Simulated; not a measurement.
**Predicting a coupling of TiCo from a short series in isotropic strain**

How does one exchange coupling of TiCo follow strain? One row of the series is withheld as a test of the fit.

Program: an electronic-structure code. Level of theory: PBEsol; plane-wave spin-polarised DFT, collinear, PAW, exchange couplings from one run's states; PAW set soft_1. Results are calculated unless marked as measured.

**1. Starting point**

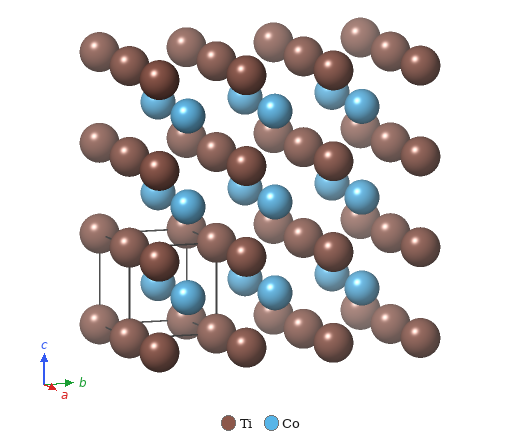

The starting structure, seen slightly off an axis (titanium brown, cobalt blue). 2×3×3 cells are drawn. Some periodic images of atoms are drawn too.

**2. The reference run**

input.yaml

```yaml
crystal:
  lattice:
    - [2.98611099, 0.0, 0.0]
    - [0.0, 2.98611099, 0.0]
    - [0.0, 0.0, 2.98611099]
  atoms:
    - { symbol: Ti, position: [0.0, 0.0, 0.0] }
    - { symbol: Co, position: [0.5, 0.5, 0.5], spin: 0.8 }
magnetization:
  spin_polarized: true
kpoints:
  mp_grid: { grid: [14, 14, 14] }
  band_path:
    path:
      - [0.0, 0.0, 0.0]
      - [0.0, 0.5, 0.0]
      - [0.5, 0.5, 0.0]
      - [0.0, 0.0, 0.0]
      - [0.5, 0.5, 0.5]
      - [0.0, 0.5, 0.0]
      - [0.5, 0.5, 0.5]
    npoints: 11
hamiltonian:
  xc: pbesol
  pseudopotentials: { kind: paw, paw: { folder: soft_1 }, xc_functional: pbe }
scf:
  occupations: { method: fermi_dirac, width: 0.1 }
  lower_state_search: "off"
output:
  write_bands: true
  eigenstates:
    nscf_kmesh: { grid: [14, 14, 14] }
    top_band: c30
    exchange_couplings: { magnetic: [{ species: Co }] }
checkpoint:
  read: ground.run
```

The run is started by

```console
dft run input.yaml --threads 4 --pin off --max-ram 8192MiB --backend cpu --events-out ev --progress --plain --runs-dir out
```

Numbers of over 12 decimals in the logs are rounded to 6 here.

Log:

```text
[...]
--- Band table (eV; the first three rows and the last of 240) ---
  k-point 0 ↑: bands = [... 11 lower, 14.6571, 14.6571, 14.6571, 16.9859, 16.9859, 19.1541, 19.1541, 19.1541]
  k-point 1 ↑: bands = [... 11 lower, 14.6494, 14.6494, 14.6738, 16.9397, 17.0044, 19.0128, 19.0128, 19.1333]
  k-point 2 ↑: bands = [... 11 lower, 14.6292, 14.6292, 14.7216, 16.8046, 17.0450, 18.6545, 18.6545, 19.0743]
  k-point 119 ↓: bands = [... 11 lower, 14.3194, 14.3194, 14.3194, 16.3357, 16.3357, 19.5918, 19.5918, 23.5054]
[key lines of the parts left out:]
SCF converged after 3 iterations
Magnetization: 0.6937 μB (14.8469 up, 14.1531 down)
Free energy (F): -7567.723700 eV
Fermi energy:    16.417089 eV
```

Run time: 2.2 min. Hardware: 4 threads of Arm Neoverse V1, shared host; peak memory 1.3 GiB; 8.8 min of CPU time.

The state is ferromagnetic, the couplings are taken by the formula for constrained moments, and E = −Σ J_ij e_i·e_j over ordered pairs of unit vectors. The series follows the Co–Co pairs at 2.99 Å that are the strongest in this run. The other runs scale the cell and the atoms with it by 1 + ε, without relaxing, and converge the same order anew.

**3. The series**

| strain ε (%) | J (meV) | mean-field temperature (K) | largest moment (μB) | cheapest rotation on the mesh | gap |
| --- | --- | --- | --- | --- | --- |
| -2 | 1.035 | 77.2 | 0.56 | negative | none |
| -1 | 1.628 | 109 | 0.67 | negative | none |
| 0 | 2.33 | 144 | 0.78 | not negative | none |
| +1 | ? | ? | ? | ? | ? |
| +2 | 3.778 | 219 | 0.95 | not negative | none |
| +4 | 4.858 | 280 | 1.08 | not negative | none |

Not in the table, since the run failed, left the order or spin state, lacked empty bands or strained the cell another way: isotropic strain -4 % (J = 0.0439 meV, largest moment 0.131 μB). The cheapest rotation is the lowest energy of a small turn of the moments; a negative one marks a state that is not the lowest by its couplings. Wanted: J at strain ε = +1 %.

**4. The fit**

J is a net of several terms, and no law is assured; as a first guess try a power of the distance, |J| ∝ d^(−n), a straight line of ln|J| against ln(1 + ε): ln|J| = a + b ln(1 + ε), with n = −b.

| x = ln(1 + ε) | y = ln\|J\| | x − x̄ | y − ȳ | fit |
| --- | --- | --- | --- | --- |
| -0.02020 | 0.03440 | -0.0260 | -0.821 | 0.1922 |
| -0.01005 | 0.4874 | -0.0158 | -0.368 | 0.4516 |
| 0 | 0.8459 | -0.00575 | -0.00962 | 0.7085 |
| 0.01980 | 1.329 | 0.0140 | 0.474 | 1.214 |
| 0.03922 | 1.581 | 0.0335 | 0.725 | 1.711 |

With x̄ = 0.005754 and ȳ = 0.8555, least squares gives b = Σ(x − x̄)(y − ȳ)/Σ(x − x̄)² = 25.55 and a = ȳ − b x̄ = 0.7085. At x = 0.009950 the line gives y = 0.9627, so J = 2.62 meV.

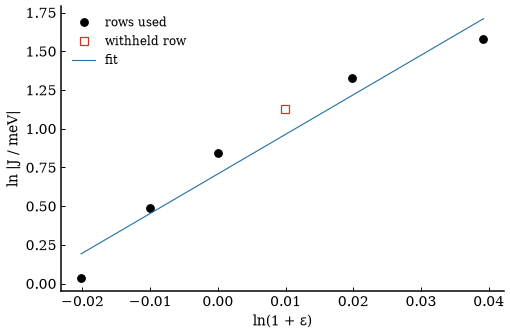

The straight-line fit, with the withheld run beside it.

**5. What came out**

```json
{
  "J predicted by the fit": "2.62 meV",
  "J of the withheld run": "3.08 meV",
  "mean-field temperature of the withheld run": "182 K",
  "largest moment of the withheld run": "0.869 μB",
  "its cheapest rotation and gap": "not negative, none"
}
```

What this shows: The fit predicts 2.62 meV, and the withheld run gave 3.08 meV: a miss of 15 %. The line holds the rows used within 18 % of J, so the simple law is only rough over this range. No exponent is read from so poor a fit. In 5 of the 6 runs the program gave no Tyablikov temperature (state not lowest, unstable interpolation and mean unsettled). Where the cheapest rotation is negative the state is not the lowest by its own couplings, or nearly so, and the mean-field temperature can be that of another order; the fit is made on J alone.

What this leaves open: Computed site moments are counted inside spheres whose size follows the cell. Atoms were strained with the cell and not relaxed. Temperatures are mean-field values for classical spins, which lie above the model's own transition. Against total energies, these couplings put the other orders at 17 meV («antiferro q=(0,0,1/2) +−», self-consistent 13), 26 meV («antiferro q=(1/2,1/2,1/2) +−», self-consistent 14) and 22 meV («antiferro q=(0,1/2,1/2) +−», self-consistent 14) a magnetic atom above «ferro +» (free energies at a smearing of 0.1 eV; pairs out to 11.2 Å, the last 1 Å of which moves the sums by up to 0.64 meV; q in fractions of the reciprocal vectors of the smallest cell). The cell is a computed entry of a database, at its computed volume; whether it is the phase that this substance takes at low temperature was not checked, so the results belong to this structure alone. The program's own search for lower states was off in the run that this rests on.

[Logs and program files are shortened in this print: banners, set-up blocks, solver, clock and traceback lines can be left out without a mark of their own.]

[Logs are printed without paths, hosts, clocks, repeated set-up lines and the standing remarks that a program may print on its own settings, such as how far it seeks lower states.]

[Hosts, paths, dates, database ids (printed as entryN), source tags and the programs' standing remarks are cut or masked in the printed files.]

[Where a cell is said to come from a database of computed structures, the database is the Materials Project.]
